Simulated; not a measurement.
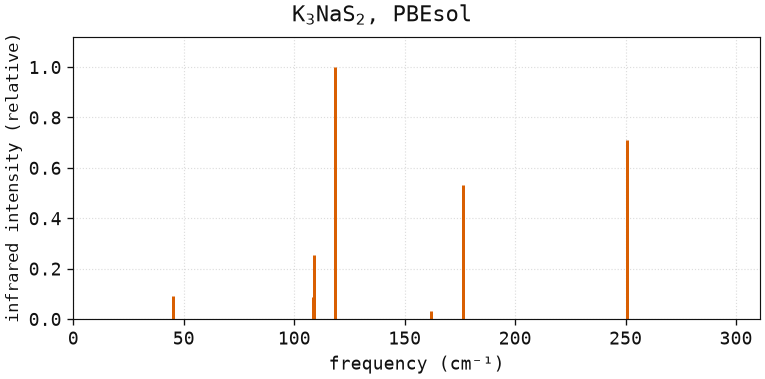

Caption: Infrared spectrum of the zone-centre phonons for K₃NaS₂, space group P-6m2 (No. 187). The spectrum is scaled to its strongest line. These are zero-field (TO) frequencies; inactive modes don't show. Modes with imaginary frequency are left out of the spectrum.

One mode is imaginary, the softest at 74.5i cm⁻¹, so the structure is dynamically unstable. The strongest infrared line is at 118.7 cm⁻¹, followed by 250.7 (71 % of it), 176.2 (53 % of it) and 109.0 (25 % of it).

How it was computed, with an electronic-structure code: perturbation theory at the zone centre of a relaxed insulator, optical modes (intensities summed over a level), dielectric tensors and Born charges, a negative frequency is imaginary, spin-unpolarised plane waves. Level: PBEsol.

periodic directions 3; potentials PAW; wave cutoff 420 eV; k mesh 6×6×4.

Structure:
```yaml
crystal:
  lattice:
    - [5.02544, 0.00000, 0.00000]
    - [-2.51272, 4.35215, 0.00000]
    - [0.00000, 0.00000, 7.12058]
  atoms:
    - { symbol: K, position: [0.66667, 0.33333, 0.74850] }
    - { symbol: K, position: [0.66667, 0.33333, 0.25150] }
    - { symbol: K, position: [0.33333, 0.66667, 0.00000] }
    - { symbol: Na, position: [0.00000, 0.00000, 0.50000] }
    - { symbol: S, position: [0.33333, 0.66667, 0.50000] }
    - { symbol: S, position: [0.00000, 0.00000, 0.00000] }
```

Keep in mind: field response not settled on the k mesh.

Cost: the PBEsol phonon run behind this took 97 s (wall time) on 4 threads of Arm Neoverse V1, with a peak memory of 1.3 GiB. Launch command: `dft run input.yaml --threads 4 --pin off --max-ram 5529MiB --backend cpu --events-out ev --progress --plain --runs-dir out`. The host was shared, so the time is rough. The program was a development build.
